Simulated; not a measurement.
# The (100) face of fcc Cu (8-atom slab): surface electronic structure, part 2 of 3

Aim: the bands that angle-resolved photoemission would see on the (100) face of fcc Cu (8-atom slab), and the vacuum level.

What experiments report for this system:
- Work function, clean Cu(100) surface: 4.65 eV (UPS (He I) secondary electron cut-off, normal emission; single crystal cleaned by Ar+ bombardment and annealing in UHV). “Self-assembly of the chiral donor-acceptor molecule DCzDCN on Cu(100)”, 2023, arxiv:2310.19534.
- Work function, bare Cu(100) surface: 4.73 eV (clean single crystal surface, literature value; cited literature value, quoted in passing; measurement method and temperature not given). Quoted in “Contrasting Mechanisms for Photodissociation of Methyl Halides Adsorbed on Thin Films of C6H6 and C6F6”, 2021, arxiv:2101.10381.

DFT, PBEsol, plane-wave PAW, scalar-relativistic; PAW set soft_1.

So far, work function, upper face (eV): step 2 (relaxation) 4.66.

### Step 3. Layer-resolved bands, DOS and potential

The main run: bands along the zone's path, each state's share in the top and middle regions, the DOS and the planar potential.

input.yaml reads:

```yaml
crystal:
  lattice:
    - [2.556191014, 0.0, 0.0]
    - [0.0, 2.556191014, 0.0]
    - [0.0, 0.0, 26.6525]
  atoms:
    - { symbol: Cu, position: [0.0, 0.0, 0.7283772444] }
    - { symbol: Cu, position: [0.5, 0.5, 0.6650006285] }
    - { symbol: Cu, position: [0.0, 0.0, 0.5992034964] }
    - { symbol: Cu, position: [0.5, 0.5, 0.533908639] }
    - { symbol: Cu, position: [0.0, 0.0, 0.466091361] }
    - { symbol: Cu, position: [0.5, 0.5, 0.4007965036] }
    - { symbol: Cu, position: [0.0, 0.0, 0.3349993715] }
    - { symbol: Cu, position: [0.5, 0.5, 0.2716227556] }
kpoints:
  mp_grid: { grid: [14, 14, 1] }
scf:
  occupations: { method: fermi_dirac, width: 0.05 }
  n_extra_bands: 8
hamiltonian:
  xc: pbesol
  pseudopotentials: { kind: paw, paw: { folder: soft_1 }, xc_functional: pbe }
output:
  forces: true
  write_potential: true
  volumetric_format: []
  dos:
    projected: true
    de: 0.05
    e_range: [-30, 12]
    method: { smearing: { sigma: 0.15, scheme: gaussian } }
  eigenstates:
    kpoints:
      - [0.5, 0.5, 0.0]
      - [0.475, 0.475, 0.0]
      - [0.45, 0.45, 0.0]
      - [0.425, 0.425, 0.0]
      - [0.4, 0.4, 0.0]
      - [0.375, 0.375, 0.0]
      # [... 40 more points ...]
      - [0.5, 0.42857143, 0.0]
      - [0.5, 0.46428571, 0.0]
    e_range: [-8.0, 4.0]
    unfold:
      supercell_matrix: [[1, 0, 0], [0, 1, 0], [0, 0, 1]]
      layers:
        axis: 3
        edges: [0.121543, 0.367897, 0.403725, 0.596275, 0.632102, 0.878456]
```

Run with:

```bash
$ dft run input.yaml --threads 4 --pin off --max-ram 11264MiB --backend cpu --events-out ev --progress --plain --runs-dir out
```

Numbers of over 12 decimals in the logs are rounded to 6 here.

The program printed:

```text
[...]
Crystal: 8 atoms, lattice volume = 174.150 Å³
Basis set: ecut = 420 eV, 3413 PW (Γ), exchange–correlation on 36×36×360 points (8 copies of the dense FFT grid, shifted against one another)
Bands: 84, of which v1, the nominal top of the filled ones, is band 76 counted from 1 (75 counted from 0)
Symmetry: 16 space group operations
[...]
k-points: 36 of 196
[...]
SCF iter   1: F=—  HF=-52716.930974 eV  |F-HF|=—  |Δ(HF+E_count)|=         —  Δρ=2.08e-1  dr2=4.46e1  ethr=3.10e-3  ⟨swp⟩=6.6  Hψ=11993  notcnv=0
[...]
SCF iter  12: F=-52708.734095 eV  HF=-52708.734095 eV  |F-HF|=1.19e-8  |Δ(HF+E_count)|=   1.36e-7  Δρ=7.60e-6  dr2=7.83e-8  ethr=6.58e-11  ⟨swp⟩=14.4  Hψ=25923  notcnv=0
SCF 1 converged in 12 iterations: F = -52708.734095 eV  dr2 = 7.83e-8
[...]
NSCF: frozen V_eff on 48 k-points
[...]
SCF converged after 12 iterations
Free energy (F): -52708.734095 eV
[...]
Internal energy: -52708.716942 eV  (E = F + TS)
E sigma→0 (E₀):  -52708.725519 eV
Entropy (-TS):   -0.017153 eV (-2.144 meV/atom)
Fermi energy:    6.673108 eV
[...]
--- Forces (eV/Å), atoms counted from 1 ---
  atom   1  Cu     0.00000000     0.00000000    -0.00527372
  atom   2  Cu     0.00000000     0.00000000     0.00001503
  atom   3  Cu     0.00000000     0.00000000     0.00255824
  atom   4  Cu     0.00000000     0.00000000    -0.25270028
  atom   5  Cu     0.00000000     0.00000000     0.25270028
  atom   6  Cu     0.00000000     0.00000000    -0.00255824
  atom   7  Cu     0.00000000     0.00000000    -0.00001503
  atom   8  Cu     0.00000000     0.00000000     0.00527372
  max |Σ_I F_I| component: 2.43e-17 eV/Å
--- Band table (eV; the first three rows and the last of 36) ---
  k-point 0: bands = [... 72 lower, 5.1695, 5.1695, 5.2209, 5.2219, 5.2440, 5.2440, 6.0645, 7.4857, ... 4 higher]
  k-point 1: bands = [... 72 lower, 5.0878, 5.1709, 5.1710, 5.2229, 5.2368, 5.2600, 6.3459, 7.7251, ... 4 higher]
  k-point 2: bands = [... 72 lower, 5.0484, 5.1174, 5.1412, 5.2446, 5.2484, 5.6991, 6.9255, 8.3205, ... 4 higher]
  k-point 35: bands = [... 72 lower, 8.2733, 8.2733, 9.1887, 9.1887, 10.5286, 10.5286, 12.0087, 12.0087, ... 4 higher]
```

Elapsed: 18 s, on 4 threads of AMD EPYC 7B13 (Zen 3), shared host; peak memory 0.99 GiB; 68 s of CPU time.

Reading the cycles: dr2 is the Hartree energy of the density residual (eV), the measure of convergence; HF is the Harris–Foulkes estimate of the energy, which meets the free energy F at convergence.

Numbers from this step:

| Quantity | Value |
| --- | --- |
| free energy | -52708.7341 eV |
| energy at zero smearing | -52708.7255 eV |
| smearing term TS | 0.01715 eV |
| Fermi energy | 6.673 eV |
| zero of energy | Fermi level |
| share of occupied states in no projected shell | 0.0147 of the occupied states in the window |
| DOS at the Fermi level | 2.252 states/eV/cell |
| work function, upper face | 4.648 eV |
| work function, lower face | 4.648 eV |

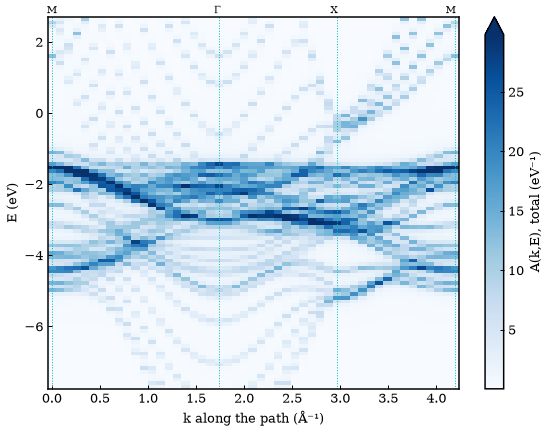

A(k,E), total over k along the path and E. Zero: Fermi level.

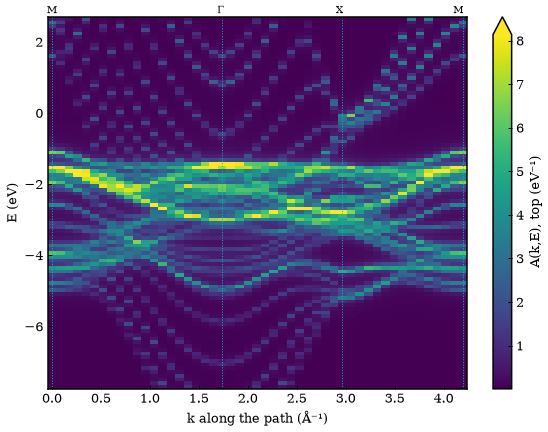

A(k,E), top over k along the path and E. Zero: Fermi level.

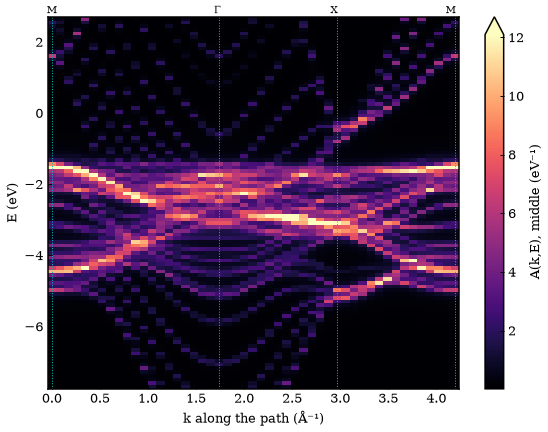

A(k,E), middle over k along the path and E. Zero: Fermi level.

Peaks of A(k,E) at the labelled points: for each region the eleven nearest the zero at most, each over 6 % of that point's highest, and the highest may be left out; weight and spread sum the levels within three half widths or 0.3 eV, so near peaks share levels. Peaks of the spectral function, the first 40 of 99 rows:

| point | weight on | E (eV) | A (1/eV) | weight near the peak | rms spread of levels (eV) |
| --- | --- | --- | --- | --- | --- |
| M | total | -3.94 | 15.19 | 6 | 0.151 |
| M | total | -3.7 | 13.97 | 4 | 0.115 |
| M | total | -3.14 | 12.97 | 2 | 0 |
| M | total | -2.56 | 13.35 | 2 | 0 |
| M | total | -2.12 | 15.06 | 6 | 0.097 |
| M | total | -1.92 | 21.94 | 8 | 0.151 |
| M | total | -1.68 | 20.21 | 16 | 0.169 |
| M | total | -1.54 | 48.58 | 12 | 0.07 |
| M | total | -1.1 | 13.79 | 2 | 0 |
| M | total | 1.6 | 12.82 | 2 | 0 |
| M | total | 2.52 | 12.72 | 2 | 0 |
| M | top | -3.94 | 5.855 | 1.902 | 0.138 |
| M | top | -3.7 | 3.521 | 1.318 | 0.111 |
| M | top | -3.14 | 2.745 | 0.419 | 0 |
| M | top | -2.56 | 3.721 | 0.563 | 0 |
| M | top | -2.1 | 2.117 | 1.488 | 0.074 |
| M | top | -1.94 | 6.803 | 2.015 | 0.129 |
| M | top | -1.68 | 5.484 | 3.964 | 0.167 |
| M | top | -1.56 | 13.23 | 2.694 | 0.057 |
| M | top | -1.1 | 6.554 | 1 | 0 |
| M | top | 1.6 | 2.095 | 0.325 | 0 |
| M | top | 2.52 | 3.885 | 0.612 | 0 |
| M | middle | -4.42 | 11.67 | 2.848 | 0.048 |
| M | middle | -4.06 | 5.537 | 0.955 | 0.052 |
| M | middle | -3.7 | 5.39 | 0.97 | 0.088 |
| M | middle | -3.14 | 4.814 | 0.744 | 0 |
| M | middle | -2.56 | 4.934 | 0.74 | 0 |
| M | middle | -2.12 | 7.578 | 2.019 | 0.105 |
| M | middle | -1.9 | 5.743 | 2.778 | 0.172 |
| M | middle | -1.68 | 6.825 | 5.447 | 0.159 |
| M | middle | -1.48 | 19.42 | 4.525 | 0.078 |
| M | middle | 1.6 | 6.529 | 1.022 | 0 |
| M | middle | 2.52 | 2.814 | 0.44 | 0 |
| Γ | total | -3.2 | 9.864 | 8 | 0.166 |
| Γ | total | -2.98 | 26.63 | 9 | 0.154 |
| Γ | total | -2.72 | 15.57 | 10 | 0.23 |
| Γ | total | -2.44 | 22.62 | 10 | 0.19 |
| Γ | total | -2.24 | 21.73 | 12 | 0.162 |
| Γ | total | -2.08 | 29.73 | 10 | 0.127 |
| Γ | total | -1.76 | 23.09 | 8 | 0.144 |

The DOS has structure finer than the step of the table below, so its rows give means over 1 eV, whole bins alone (the curve runs from -11.3 to 4.22 eV). Peaks (eV: height): total -1.7: 36.5; Cu 3d -1.7: 35.7; Cu 4s -6.3: 1.38, -5.6: 1.74, -5.0: 1.78, -0.3: 1.56; Cu 4p* 1.5: 1.29, 2.2: 1.50, 2.6: 1.58, 3.4: 1.52.

* holds the states left over by the projection beside any projected weight of its own. DOS against E, zero at the Fermi level; means over each step; values in states/eV/cell:

```csv
E (eV),total,Cu 3d,Cu 4s,Cu 4p*
-10,0.00829,0,0.00827,2.2e-5
-9,0.368,0.00186,0.364,0.00256
-8,0.760,0.0212,0.728,0.0104
-7,1.13,0.106,0.998,0.0221
-6,1.90,0.532,1.32,0.0455
-5,6.47,4.81,1.56,0.100
-4,15.8,15.0,0.592,0.244
-3,23.9,22.9,0.559,0.366
-2,29.8,29.1,0.545,0.173
-1,6.41,5.31,0.919,0.184
0,2.57,0.863,1.21,0.494
1,2.36,0.432,1.06,0.872
2,2.06,0.212,0.719,1.13
3,1.83,0.123,0.561,1.14
```

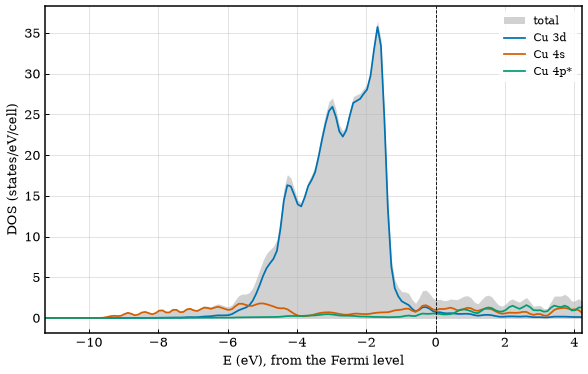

DOS against E.

Sums over each group's atoms; a table of it gives point samples, which can step over narrow peaks. The DOS of the group by E, zero at the Fermi level; 7 of 10 lines; values in states/eV:

```
E (eV)  other layers: Cu 3d  middle: Cu 3d  layer 1: Cu 3d  layer 2: Cu 3d  layer 3: Cu 3d  other layers: Cu 4s  middle: Cu 4s
   -10                    0              0               0               0               0               1.3e-5         1.9e-5
    -8              0.00691        0.00661         0.00207         0.00274         0.00211                0.281          0.191
    -6                0.132          0.102          0.0241          0.0451          0.0626                0.392          0.288
    -4                 5.22           4.06           0.981            2.45            1.79                0.157         0.0705
    -2                 11.0           6.24            4.82            2.92            3.26                0.204         0.0779
     0                0.285          0.184          0.0813           0.106          0.0983                0.408          0.208
     2               0.0613         0.0392          0.0179          0.0208          0.0226                0.216          0.123
     4               0.0469         0.0194          0.0211          0.0139          0.0118                0.446          0.121
```

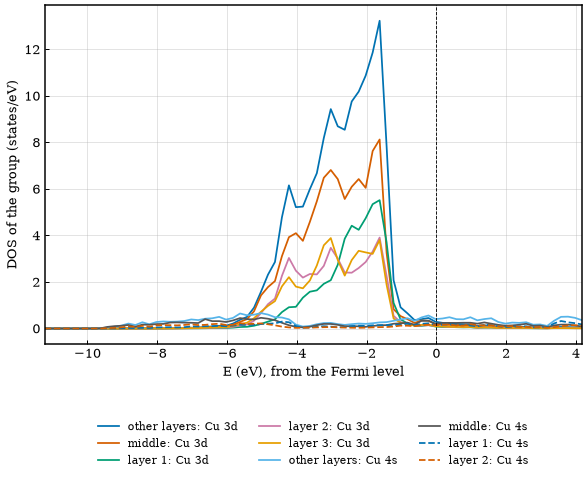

DOS of the group against E.

This run's widths, added to any smearing of the DOS itself: Gaussian 0.1 eV, Lorentzian 0.05 eV plus 0.05 an eV of depth. Intensity against binding energy, zero at the Fermi level; values in % of the maximum within 13 eV:

```csv
binding energy (eV),21.2 eV,60 eV,1486.7 eV,2150 eV,5414.7 eV
-1,0.573,0.553,0.592,0.606,0.720
0,2.66,2.48,3.24,3.79,8.39
1,12.4,12.5,13.3,14.2,21.9
2,88.0,88.5,87.9,87.8,87.5
3,72.8,65.8,74.8,75.2,76.8
4,43.6,38.7,45.2,45.6,48.1
5,15.5,13.1,17.5,19.0,31.0
6,2.79,2.40,4.06,5.17,14.7
7,1.04,0.912,2.03,2.94,10.7
8,0.511,0.447,1.21,1.86,7.46
9,0.291,0.256,0.670,1.02,4.04
10,0.180,0.163,0.244,0.302,0.794
11,0.131,0.120,0.157,0.179,0.365
```

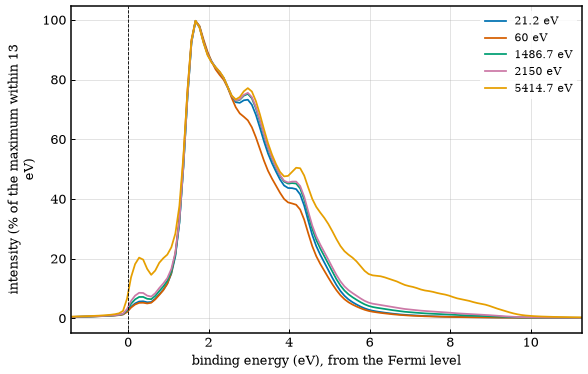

Intensity, plotted against binding energy.

Maxima picked by a test of local sharpness, so broad peaks and shoulders can be missing; peaks within 0.45 eV of a curve's cut are left out. Valence peaks, by row:

```
photon energy (eV)  binding energy (eV)  height (% of the maximum within 13 eV)  main shell  its share (%)
              21.2                 2.95                                   73.41       Cu 3d           99.8
              21.2                  1.7                                     100       Cu 3d           99.9
              21.2                 0.35                                   5.755       Cu 3d          95.44
                60                  1.7                                     100       Cu 3d          99.94
              1487                 2.95                                   75.28       Cu 3d          98.96
              1487                  1.7                                     100       Cu 3d          99.24
              1487                 0.35                                   7.264       Cu 3d          76.45
              2150                 4.15                                   45.95       Cu 3d          96.29
              2150                 2.95                                   75.62       Cu 3d          98.13
              2150                  1.7                                     100       Cu 3d          98.61
              2150                  0.3                                   8.669       Cu 3d          63.22
              5415                  4.2                                   50.65       Cu 3d          82.13
              5415                    3                                   77.15       Cu 3d          91.06
              5415                  1.7                                     100       Cu 3d          93.25
              5415                  0.3                                   20.57       Cu 4s          72.58
```

The planar mean, electrostatic potential oscillates, so the rows of the table below give means over windows of 1.78 Å about each position, cut where the curve ends. Its maxima inside the range that stand out by 2 % of the span (Å: eV): 8.1: -3.59, 9.8: -2.61, 11.5: -2.69, 13.3: -1.82, 15.1: -2.69, 16.9: -2.61, 18.5: -3.59. Its minima: 7.3: -16.6, 8.9: -16.9, 10.7: -16.8, 12.4: -16.8, 14.2: -16.8, 16.0: -16.8, 17.8: -16.9, 19.4: -16.6.

From the Fermi level. Planar mean, electrostatic potential against z; means over each step:

| z (Å) | planar mean, electrostatic potential (eV) |
| --- | --- |
| 0.89 | 4.65 |
| 2.67 | 4.65 |
| 4.45 | 4.59 |
| 6.23 | -1.54 |
| 8.01 | -10.7 |
| 9.79 | -10.2 |
| 11.57 | -10.3 |
| 13.35 | -9.53 |
| 15.13 | -10.3 |
| 16.91 | -10.2 |
| 18.69 | -10.7 |
| 20.47 | -1.02 |
| 22.25 | 4.60 |
| 24.03 | 4.65 |
| 25.81 | 4.65 |

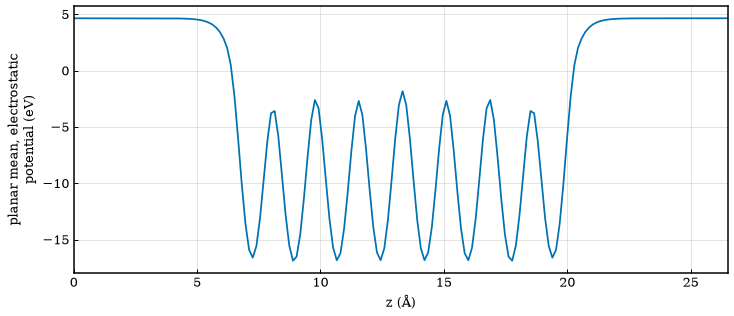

Planar mean, electrostatic potential, plotted against z.

[end of part 2 of 3]

[Logs are printed without paths, hosts, clocks, repeated set-up lines and the standing remarks that a program may print on its own settings, such as how far it seeks lower states.]

[Hosts, paths, dates, database ids (printed as entryN), source tags and the programs' standing remarks are cut or masked in the printed files.]

[Maps of the electrostatic potential energy from the program leave out the sawtooth potential of an applied field or a dipole correction, so their vacuum need not be flat; work functions include it.]
